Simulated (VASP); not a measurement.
# Magnetic order in a calculation of SmS

SmS, cubic, space group Fm3̄m (No. 225). Collinear spins, PBE+U in VASP. Red arrows stand for moments up, blue ones for moments down; the arrows' direction in space is only a way to draw them. Other atoms are drawn small. Thin lines mark a cell that repeats in the calculation.

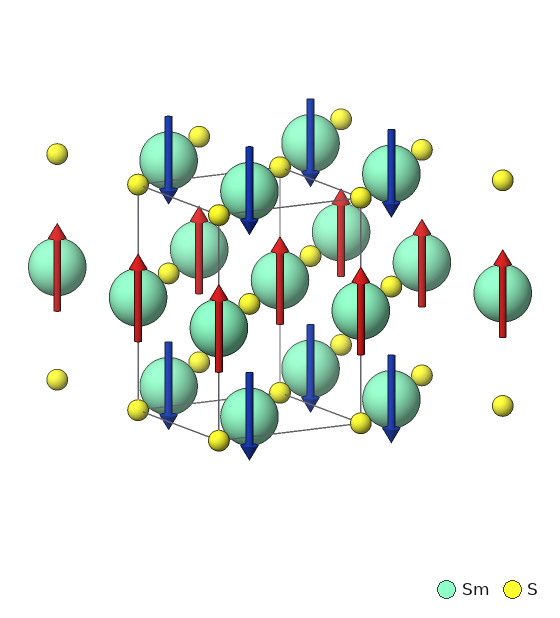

The Sm atoms carry 5.65 μB each, as VASP attributes them to the atoms. Counted once each, as many moments point up as down, so the order is antiferromagnetic; the picture shows some atoms more than once. Seen from any one Sm atom, of the 12 Sm at 4.16 Å, 4 are parallel and 8 antiparallel; all six Sm at 5.88 Å are parallel. Whether this order is the lowest in energy takes runs of other orders to tell.

Run time: 2.4 min on 4 MPI ranks of AMD EPYC 9R45 (Zen 5), shared host (VASP, SCF, PBE+U, spin-polarised, SmS, 4 atoms, k-mesh 8×4×8, cutoff 410 eV).
